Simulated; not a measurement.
**C₇H₁₂: one molecule under many settings**

How do the results and run time of C₇H₁₂ respond when the settings are drawn wide?

Computed with an electronic-structure code, Gaussian basis. Level: the settings change from run to run.

## 1. The molecule

The structure was relaxed beforehand with PBE0-D4 in a triple-zeta def2 set.

SMILES `CC=C1CCCC1`, 19 atoms, charge 0, spin multiplicity 1.

Atoms are counted from 1 here; the program's logs count them from 0.

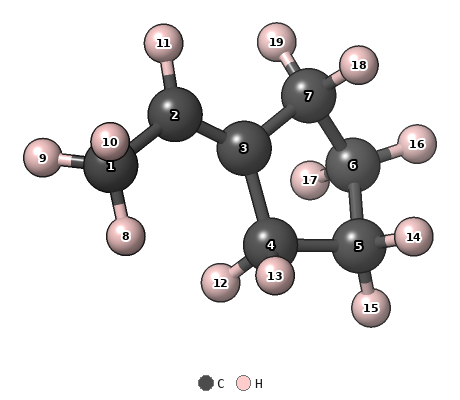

The structure; carbon dark grey, hydrogen pink; atoms are numbered from 1 in the order of the file.

## 2. revPBE/pcseg-2

This run has D3(BJ) dispersion.

File in.yaml:

```yaml
crystal:
  periodic: [false, false, false]
  atoms:
    - {symbol: C, position_ang: [-0.846439, -2.425787, -1.024229]}
    - {symbol: C, position_ang: [-1.146550, -1.300142, -0.093830]}
    - {symbol: C, position_ang: [-0.363745, -0.251402, 0.134904]}
    - {symbol: C, position_ang: [0.972083, 0.033224, -0.518460]}
    - {symbol: C, position_ang: [1.501141, 1.276451, 0.201541]}
    - {symbol: C, position_ang: [0.235196, 2.015247, 0.626774]}
    - {symbol: C, position_ang: [-0.684808, 0.883192, 1.078674]}
    - {symbol: H, position_ang: [0.111928, -2.296097, -1.529037]}
    - {symbol: H, position_ang: [-1.620262, -2.519537, -1.793613]}
    - {symbol: H, position_ang: [-0.819470, -3.383383, -0.493091]}
    - {symbol: H, position_ang: [-2.095684, -1.355340, 0.436684]}
    - {symbol: H, position_ang: [0.825595, 0.247082, -1.583824]}
    - {symbol: H, position_ang: [1.660379, -0.813557, -0.461238]}
    - {symbol: H, position_ang: [2.064545, 0.978379, 1.092014]}
    - {symbol: H, position_ang: [2.167874, 1.878336, -0.418911]}
    - {symbol: H, position_ang: [0.411096, 2.764773, 1.400925]}
    - {symbol: H, position_ang: [-0.202164, 2.527814, -0.236811]}
    - {symbol: H, position_ang: [-0.426375, 0.594072, 2.105315]}
    - {symbol: H, position_ang: [-1.744339, 1.146694, 1.076220]}
basis:
  gaussian: {orbitals: pcseg-2}
hamiltonian: {xc: {name: revPBE}, dispersion: d3bj}
output: {forces: true}
```

The run is started by

```sh
$ dft run in.yaml --threads 2 --pin off --events-out ev --progress --plain --max-ram 32768MiB --backend cuda --devices 0, --max-vram 18GiB
```

Output, cut to the lines that bear on the results:

```text
Functional definition: revPBE
  name "revPBE"
  cite "Zhang & Yang, Phys. Rev. Lett. 80, 890 (1998) doi:10.1103/PhysRevLett.80.890"
  cite "Perdew, Burke & Ernzerhof, Phys. Rev. Lett. 77, 3865 (1996) doi:10.1103/PhysRevLett.77.3865"
[...]
1744 factors; their error is unknown
[...]
mean field -7455.03861448 eV, -273.9676158753 hartree, gradient 1.4e-5 eV, S^2 0.000000; 0 other end points of the search recorded, 0 dependent functions left out
[...]
reference -7455.03869177 eV, -273.9676187158 hartree; 27, 27 occupied and 351, 351 virtual orbitals, 1744 factors
Total energy: -7456.20148927 eV, -274.0103507356 hartree
Atom 0 at    -0.846439    -2.425787    -1.024229 Å, force     0.031534    -0.084388    -0.078388 eV/Å
Atom 1 at    -1.146550    -1.300142    -0.093830 Å, force    -0.330514    -0.322512    -0.014178 eV/Å
Atom 2 at    -0.363745    -0.251402     0.134904 Å, force     0.185729     0.236274     0.068567 eV/Å
Atom 3 at     0.972083     0.033224    -0.518460 Å, force     0.090321    -0.113016    -0.120222 eV/Å
Atom 4 at     1.501141     1.276451     0.201541 Å, force     0.251484     0.091359     0.006230 eV/Å
Atom 5 at     0.235196     2.015247     0.626774 Å, force    -0.028936     0.270060     0.035106 eV/Å
Atom 6 at    -0.684808     0.883192     1.078674 Å, force    -0.159574     0.007588     0.126605 eV/Å
Atom 7 at     0.111928    -2.296097    -1.529037 Å, force     0.182116     0.008496    -0.107149 eV/Å
Atom 8 at    -1.620262    -2.519537    -1.793613 Å, force    -0.164581    -0.037596    -0.171063 eV/Å
Atom 9 at    -0.819470    -3.383383    -0.493091 Å, force     0.002887    -0.217303     0.100748 eV/Å
Atom 10 at    -2.095684    -1.355340     0.436684 Å, force    -0.210093    -0.029575     0.105844 eV/Å
Atom 11 at     0.825595     0.247082    -1.583824 Å, force    -0.023586     0.033263    -0.217582 eV/Å
Atom 12 at     1.660379    -0.813557    -0.461238 Å, force     0.137161    -0.170913     0.000224 eV/Å
Atom 13 at     2.064545     0.978379     1.092014 Å, force     0.117022    -0.059459     0.176351 eV/Å
Atom 14 at     2.167874     1.878336    -0.418911 Å, force     0.143768     0.126447    -0.123290 eV/Å
Atom 15 at     0.411096     2.764773     1.400925 Å, force     0.035819     0.162728     0.156004 eV/Å
Atom 16 at    -0.202164     2.527814    -0.236811 Å, force    -0.089606     0.105326    -0.171017 eV/Å
Atom 17 at    -0.426375     0.594072     2.105315 Å, force     0.046288    -0.056484     0.216401 eV/Å
Atom 18 at    -1.744339     1.146694     1.076220 Å, force    -0.217239     0.049704     0.010809 eV/Å
Dipole moment:     0.047708     0.035974    -0.007714 e Å
```

It took 6.5 s on 1 × H100 (card shared with other runs) with 2 threads of AMD EPYC 7R13, shared host; peak host memory 0.86 GiB.

Largest force 0.462 eV/Å, dipole 0.29 D.

## 3. wB97M-V/cc-pVTZ

This run has a grid of angular degree 23, relativity set to scalar.

Edit in.yaml of step 2 so:

```diff
@@ -23,4 +23,4 @@
 basis:
-  gaussian: {orbitals: pcseg-2}
-hamiltonian: {xc: {name: revPBE}, dispersion: d3bj}
+  gaussian: {orbitals: cc-pVTZ, final_grid: {core_spheres: 8, valence_spheres: 7, degree: 23}}
+hamiltonian: {xc: {name: wB97M-V}, pseudopotentials: {relativity: scalar}}
 output: {forces: true}
```

The command is unchanged.

Output, cut to the lines that bear on the results:

```text
Functional definition: wB97M-V
  name "wB97M-V"
  cite "Mardirossian & Head-Gordon, J. Chem. Phys. 144, 214110 (2016) doi:10.1063/1.4952647"
  cite "Becke, J. Chem. Phys. 107, 8554 (1997) doi:10.1063/1.475007"
  cite "Vydrov & Van Voorhis, J. Chem. Phys. 133, 244103 (2010) doi:10.1063/1.3521275"
  # Of w^i u^j: cxij and so on, Table III.
[...]
  gx(w, u) = 1 - cx + cx01*u + cx10*w
  gss(w, u) = css00 + css04*u^4 + css10*w + css20*w^2 + css43*w^4*u^3
  gos(w, u) = cos00 + cos10*w + (cos20 + cos21*u)*w^2 + (cos60 + cos61*u)*w^6
[...]
      + integral(e_c_pw_mod_opposite_spin*gos(b97_w_opposite, b97_u_opposite)) + vv10(b, c)
1868 factors; their error is unknown
524 factors; integrals over basis functions are off by at most 7.6e-6 eV
[...]
Atom 9 at    -0.819470    -3.383383    -0.493091 Å, force     0.005000     0.099699    -0.045934 eV/Å
Atom 10 at    -2.095684    -1.355340     0.436684 Å, force     0.078477     0.008027    -0.043246 eV/Å
Atom 11 at     0.825595     0.247082    -1.583824 Å, force     0.002871    -0.018440     0.091518 eV/Å
Atom 12 at     1.660379    -0.813557    -0.461238 Å, force    -0.062210     0.073268     0.005860 eV/Å
Atom 13 at     2.064545     0.978379     1.092014 Å, force    -0.050148     0.022589    -0.065991 eV/Å
Atom 14 at     2.167874     1.878336    -0.418911 Å, force    -0.062960    -0.054384     0.053768 eV/Å
Atom 15 at     0.411096     2.764773     1.400925 Å, force    -0.015780    -0.068702    -0.068998 eV/Å
Atom 16 at    -0.202164     2.527814    -0.236811 Å, force     0.036145    -0.046654     0.063127 eV/Å
Atom 17 at    -0.426375     0.594072     2.105315 Å, force    -0.014553     0.023993    -0.092920 eV/Å
Atom 18 at    -1.744339     1.146694     1.076220 Å, force     0.089639    -0.023346    -0.007846 eV/Å
Dipole moment:     0.045652     0.037842    -0.005799 e Å
```

It took 7 s on 1 × H100 (card shared with other runs) with 2 threads of AMD EPYC 7R13, shared host; peak host memory 0.93 GiB.

Largest force 0.347 eV/Å, dipole 0.29 D.

## 4. revPBE/cc-pVTZ-DK

This run has finite nuclei, a point charge of 1.00 e beside it, high accuracy.

Edit in.yaml of step 3 so:

```diff
@@ -23,4 +23,5 @@
 basis:
-  gaussian: {orbitals: cc-pVTZ, final_grid: {core_spheres: 8, valence_spheres: 7, degree: 23}}
-hamiltonian: {xc: {name: wB97M-V}, pseudopotentials: {relativity: scalar}}
+  gaussian: {orbitals: cc-pVTZ-DK, nuclear_model: gaussian, point_charges: [{charge: 1.00, position_ang: [4.739, 0.202, 0.729]}]}
+hamiltonian: {xc: {name: revPBE}}
+accuracy: high
 output: {forces: true}
```

Same command.

Output:

```text
Functional definition: revPBE
  name "revPBE"
  cite "Zhang & Yang, Phys. Rev. Lett. 80, 890 (1998) doi:10.1103/PhysRevLett.80.890"
  cite "Perdew, Burke & Ernzerhof, Phys. Rev. Lett. 77, 3865 (1996) doi:10.1103/PhysRevLett.77.3865"
  parameter kappa = 1.245
  parameter beta = 0.06672455060314922
  exchange = pbe_x(kappa = kappa, mu = beta*pi^2/3)
  correlation = pbe_c(beta = beta)
6951 factors; integrals over basis functions are off by at most 2.3e-8 eV
mean field evaluation 1: about -7437.4316 eV, gradient 9.1e1 eV
mean field evaluation 2: about -7394.9371 eV, gradient 1.6e2 eV
mean field evaluation 4: about -7456.7006 eV, gradient 2.3e1 eV
mean field evaluation 8: about -7457.9425 eV, gradient 4.1e-1 eV
mean field evaluation 16: about -7457.9429 eV, gradient 1.2e-4 eV
mean field -7457.94286128 eV, -274.0743449770 hartree, gradient 5.9e-8 eV, S^2 0.000000; 0 other end points of the search recorded, 0 dependent functions left out
the calculation of the forces begins
reference -7457.94286727 eV, -274.0743451968 hartree; 27, 27 occupied and 351, 351 virtual orbitals, 6951 factors
Total energy: -7457.94286727 eV, -274.0743451968 hartree
Relativity: scalar
Atom 0 at    -0.846439    -2.425787    -1.024229 Å, force     0.013294    -0.100112    -0.063164 eV/Å
Atom 1 at    -1.146550    -1.300142    -0.093830 Å, force    -0.290725    -0.397043    -0.076914 eV/Å
Atom 2 at    -0.363745    -0.251402     0.134904 Å, force     0.068590     0.192756     0.182840 eV/Å
Atom 3 at     0.972083     0.033224    -0.518460 Å, force     0.075481    -0.117141    -0.240462 eV/Å
Atom 4 at     1.501141     1.276451     0.201541 Å, force     0.262705     0.072540    -0.316652 eV/Å
Atom 5 at     0.235196     2.015247     0.626774 Å, force    -0.089888     0.398412     0.217327 eV/Å
Atom 6 at    -0.684808     0.883192     1.078674 Å, force    -0.111449    -0.020412     0.149486 eV/Å
Atom 7 at     0.111928    -2.296097    -1.529037 Å, force     0.190939    -0.026198    -0.157140 eV/Å
Atom 8 at    -1.620262    -2.519537    -1.793613 Å, force    -0.156993    -0.041999    -0.149874 eV/Å
Atom 9 at    -0.819470    -3.383383    -0.493091 Å, force    -0.025078    -0.218834     0.097159 eV/Å
Atom 10 at    -2.095684    -1.355340     0.436684 Å, force    -0.197307    -0.016854     0.090528 eV/Å
Atom 11 at     0.825595     0.247082    -1.583824 Å, force     0.052280     0.044363    -0.217500 eV/Å
Atom 12 at     1.660379    -0.813557    -0.461238 Å, force     0.200442    -0.331321    -0.041531 eV/Å
Atom 13 at     2.064545     0.978379     1.092014 Å, force     0.232169    -0.134593     0.567027 eV/Å
Atom 14 at     2.167874     1.878336    -0.418911 Å, force     0.178996     0.279954    -0.255611 eV/Å
Atom 15 at     0.411096     2.764773     1.400925 Å, force     0.028623     0.186624     0.135832 eV/Å
Atom 16 at    -0.202164     2.527814    -0.236811 Å, force     0.003633     0.100952    -0.171247 eV/Å
Atom 17 at    -0.426375     0.594072     2.105315 Å, force     0.001714    -0.035455     0.271072 eV/Å
Atom 18 at    -1.744339     1.146694     1.076220 Å, force    -0.174611     0.088351     0.010889 eV/Å
Dipole moment:    -0.483865    -0.009082    -0.082884 e Å
```

It took 16 s on 1 × H100 (card shared with other runs) with 2 threads of AMD EPYC 7R13, shared host; peak host memory 1.6 GiB.

Largest force 0.627 eV/Å, dipole 2.36 D.

## 5. PBE0-DH/6-31G

This run has coordinates scaled by 1.25.

File in.yaml:

```yaml
crystal:
  periodic: [false, false, false]
  atoms:
    - {symbol: C, position_ang: [-1.058049, -3.032234, -1.280286]}
    - {symbol: C, position_ang: [-1.433188, -1.625177, -0.117287]}
    - {symbol: C, position_ang: [-0.454681, -0.314252, 0.168629]}
    - {symbol: C, position_ang: [1.215104, 0.041530, -0.648075]}
    - {symbol: C, position_ang: [1.876426, 1.595564, 0.251926]}
    - {symbol: C, position_ang: [0.293995, 2.519059, 0.783467]}
    - {symbol: C, position_ang: [-0.856010, 1.103990, 1.348343]}
    - {symbol: H, position_ang: [0.139910, -2.870122, -1.911296]}
    - {symbol: H, position_ang: [-2.025328, -3.149422, -2.242016]}
    - {symbol: H, position_ang: [-1.024337, -4.229228, -0.616363]}
    - {symbol: H, position_ang: [-2.619605, -1.694174, 0.545855]}
    - {symbol: H, position_ang: [1.031994, 0.308852, -1.979780]}
    - {symbol: H, position_ang: [2.075473, -1.016946, -0.576547]}
    - {symbol: H, position_ang: [2.580681, 1.222974, 1.365018]}
    - {symbol: H, position_ang: [2.709842, 2.347920, -0.523638]}
    - {symbol: H, position_ang: [0.513870, 3.455966, 1.751157]}
    - {symbol: H, position_ang: [-0.252705, 3.159767, -0.296013]}
    - {symbol: H, position_ang: [-0.532969, 0.742590, 2.631644]}
    - {symbol: H, position_ang: [-2.180424, 1.433368, 1.345275]}
basis:
  gaussian: {orbitals: 6-31G}
hamiltonian: {xc: {name: PBE0-DH}}
```

The run is started by

```sh
$ dft run in.yaml --threads 2 --pin off --events-out ev --progress --plain --max-ram 32768MiB --backend cpu
```

Output, cut to the lines that bear on the results:

```text
Functional definition: PBE0-DH
  name "PBE0-DH"
  cite "Brémond & Adamo, J. Chem. Phys. 135, 024106 (2011) doi:10.1063/1.3604569"
  cite "Perdew, Burke & Ernzerhof, Phys. Rev. Lett. 77, 3865 (1996) doi:10.1103/PhysRevLett.77.3865"
[...]
1273 factors; integrals over basis functions are off by at most 2.5e-4 eV
[...]
mean field -7418.72300532 eV, -272.6330418545 hartree, gradient 2.8e-6 eV, S^2 0.000000; 0 other end points of the search recorded, 0 dependent functions left out; unrestricted orbitals would lower it
7 core orbitals not correlated: weight in the atoms' cores, before any rotation towards them, 1.000 or more for the frozen orbitals, at most 0.000 for the correlated occupied ones
reference -7418.72302257 eV, -272.6330424884 hartree; 20, 20 occupied and 60, 60 virtual orbitals, 1273 factors
second order -28.52439924 eV of doubles, -0.00000000 eV of singles
Total energy: -7422.28857248 eV, -272.7640740306 hartree
```

Wall time 2.6 s (2 threads of AMD EPYC 7R13, shared host).

## 6. MP2/aug-cc-pVTZ

This run has charge +1, multiplicity 2, a grid of angular degree 47, correlated electrons set to outside_noble_gas.

File in.yaml:

```yaml
crystal:
  periodic: [false, false, false]
  atoms:
    - {symbol: C, position_ang: [-0.846439, -2.425787, -1.024229]}
    - {symbol: C, position_ang: [-1.146550, -1.300142, -0.093830]}
    - {symbol: C, position_ang: [-0.363745, -0.251402, 0.134904]}
    - {symbol: C, position_ang: [0.972083, 0.033224, -0.518460]}
    - {symbol: C, position_ang: [1.501141, 1.276451, 0.201541]}
    - {symbol: C, position_ang: [0.235196, 2.015247, 0.626774]}
    - {symbol: C, position_ang: [-0.684808, 0.883192, 1.078674]}
    - {symbol: H, position_ang: [0.111928, -2.296097, -1.529037]}
    - {symbol: H, position_ang: [-1.620262, -2.519537, -1.793613]}
    - {symbol: H, position_ang: [-0.819470, -3.383383, -0.493091]}
    - {symbol: H, position_ang: [-2.095684, -1.355340, 0.436684]}
    - {symbol: H, position_ang: [0.825595, 0.247082, -1.583824]}
    - {symbol: H, position_ang: [1.660379, -0.813557, -0.461238]}
    - {symbol: H, position_ang: [2.064545, 0.978379, 1.092014]}
    - {symbol: H, position_ang: [2.167874, 1.878336, -0.418911]}
    - {symbol: H, position_ang: [0.411096, 2.764773, 1.400925]}
    - {symbol: H, position_ang: [-0.202164, 2.527814, -0.236811]}
    - {symbol: H, position_ang: [-0.426375, 0.594072, 2.105315]}
    - {symbol: H, position_ang: [-1.744339, 1.146694, 1.076220]}
basis:
  gaussian: {orbitals: aug-cc-pVTZ, final_grid: {core_spheres: 20, valence_spheres: 16, degree: 47}}
total_charge: 1
magnetization: {spin_polarized: true, initial_magnetization: 1}
hamiltonian: {xc: {name: HF}}
correlation: {method: mp2, electrons: outside_noble_gas}
output: {forces: true}
```

The run is started by

```sh
$ dft run in.yaml --threads 2 --pin off --events-out ev --progress --plain --max-ram 32768MiB --backend cuda --devices 0, --max-vram 18GiB
```

Output, cut to the lines that bear on the results:

```text
Functional definition: HF
  name "HF"
  cite "Fock, Z. Phys. 61, 126 (1930) doi:10.1007/BF01340294"
  parent pbe
[...]
3358 factors; integrals over basis functions are off by at most 1.1e-3 eV
[...]
mean field -7398.10696988 eV, -271.8754165261 hartree, gradient 3.4e-6 eV, S^2 0.756800; 0 other end points of the search recorded, 0 dependent functions left out
7 core orbitals not correlated: weight in the atoms' cores, before any rotation towards them, 1.000 or more for the frozen orbitals, at most 0.000 for the correlated occupied ones
reference -7398.10696988 eV, -271.8754165261 hartree; 20, 19 occupied and 571, 572 virtual orbitals, 3358 factors
second order -31.04353673 eV of doubles, -0.00000000 eV of singles
[...]
Total energy: -7429.15050661 eV, -273.0162454587 hartree
Atom 0 at    -0.846439    -2.425787    -1.024229 Å, force     0.554963     0.596905     0.005096 eV/Å
[...]
Atom 9 at    -0.819470    -3.383383    -0.493091 Å, force    -0.214106     0.103656     0.144785 eV/Å
Atom 10 at    -2.095684    -1.355340     0.436684 Å, force     0.059383     0.010441    -0.010949 eV/Å
Atom 11 at     0.825595     0.247082    -1.583824 Å, force    -0.230433    -0.108907    -0.086946 eV/Å
Atom 12 at     1.660379    -0.813557    -0.461238 Å, force    -0.174756    -0.180418    -0.128786 eV/Å
Atom 13 at     2.064545     0.978379     1.092014 Å, force    -0.052906    -0.026430    -0.118557 eV/Å
Atom 14 at     2.167874     1.878336    -0.418911 Å, force    -0.131049    -0.128943     0.034146 eV/Å
Atom 15 at     0.411096     2.764773     1.400925 Å, force    -0.067431    -0.173505    -0.065419 eV/Å
Atom 16 at    -0.202164     2.527814    -0.236811 Å, force    -0.008461    -0.070002     0.116066 eV/Å
Atom 17 at    -0.426375     0.594072     2.105315 Å, force     0.037900    -0.297531     0.020164 eV/Å
Atom 18 at    -1.744339     1.146694     1.076220 Å, force    -0.068862    -0.224508     0.087271 eV/Å
Dipole moment:    -0.356863    -0.518580    -0.080305 e Å
```

Wall time 14 s (1 × H100 (card shared with other runs) with 2 threads of AMD EPYC 7R13, shared host); peak host memory 2.7 GiB.

Largest force 5.743 eV/Å, ⟨S²⟩ 0.757.

## 7. r2SCAN50/ANO-RCC-VTZP

This run has multiplicity 3, coordinates scaled by 0.92, density fitting with def2-universal-jkfit, D3(BJ) dispersion, relativity set to scalar, high accuracy.

File in.yaml:

```yaml
crystal:
  periodic: [false, false, false]
  atoms:
    - {symbol: C, position_ang: [-0.778724, -2.231724, -0.942290]}
    - {symbol: C, position_ang: [-1.054826, -1.196130, -0.086323]}
    - {symbol: C, position_ang: [-0.334645, -0.231290, 0.124111]}
    - {symbol: C, position_ang: [0.894317, 0.030566, -0.476983]}
    - {symbol: C, position_ang: [1.381049, 1.174335, 0.185417]}
    - {symbol: C, position_ang: [0.216380, 1.854027, 0.576632]}
    - {symbol: C, position_ang: [-0.630023, 0.812536, 0.992380]}
    - {symbol: H, position_ang: [0.102974, -2.112409, -1.406714]}
    - {symbol: H, position_ang: [-1.490641, -2.317974, -1.650124]}
    - {symbol: H, position_ang: [-0.753912, -3.112712, -0.453643]}
    - {symbol: H, position_ang: [-1.928029, -1.246912, 0.401750]}
    - {symbol: H, position_ang: [0.759548, 0.227315, -1.457118]}
    - {symbol: H, position_ang: [1.527548, -0.748472, -0.424339]}
    - {symbol: H, position_ang: [1.899381, 0.900109, 1.004653]}
    - {symbol: H, position_ang: [1.994444, 1.728069, -0.385398]}
    - {symbol: H, position_ang: [0.378208, 2.543591, 1.288851]}
    - {symbol: H, position_ang: [-0.185991, 2.325589, -0.217866]}
    - {symbol: H, position_ang: [-0.392265, 0.546546, 1.936890]}
    - {symbol: H, position_ang: [-1.604792, 1.054959, 0.990123]}
basis:
  gaussian: {orbitals: ANO-RCC-VTZP, fitting: {mean_field: def2-universal-jkfit}}
magnetization: {spin_polarized: true, initial_magnetization: 2}
hamiltonian: {xc: {name: r2SCAN50}, dispersion: d3bj, pseudopotentials: {relativity: scalar}}
accuracy: high
```

Same command.

Output, cut to the lines that bear on the results:

```text
Warning: the engine holds no damping parameters fitted to this dispersion correction and functional, so the run takes those fitted to r2scan50 beside the three-body term, which d3bj leaves out (hamiltonian.dispersion, under Limitations)
Functional definition: r2SCAN50
  name "r2SCAN50"
  cite "Bursch, Neugebauer, Ehlert & Grimme, J. Chem. Phys. 156, 134105 (2022) doi:10.1063/5.0086040"
  cite "Furness, Kaplan, Ning, Perdew & Sun, J. Phys. Chem. Lett. 11, 8208 (2020) doi:10.1021/acs.jpclett.0c02405"
  cite "Furness, Kaplan, Ning, Perdew & Sun, J. Phys. Chem. Lett. 11, 9248 (2020) doi:10.1021/acs.jpclett.0c03077"
  parent r2scan
[...]
741 factors; integrals over basis functions are off by at most 4.4e-1 eV
[...]
mean field -7446.66477714 eV, -273.6598830291 hartree, gradient 4.5e-8 eV, S^2 2.012776; 2 other end points of the search recorded, 0 dependent functions left out
reference -7446.66478509 eV, -273.6598833215 hartree; 28, 26 occupied and 350, 352 virtual orbitals, 741 factors
Total energy: -7446.83489126 eV, -273.6661346078 hartree
Relativity: scalar
```

Run time: 13 s. Hardware: 1 × H100 (card shared with other runs) with 2 threads of AMD EPYC 7R13, shared host; peak host memory 1.3 GiB.

⟨S²⟩ 2.013.

(Continued in part 2 of 2.)
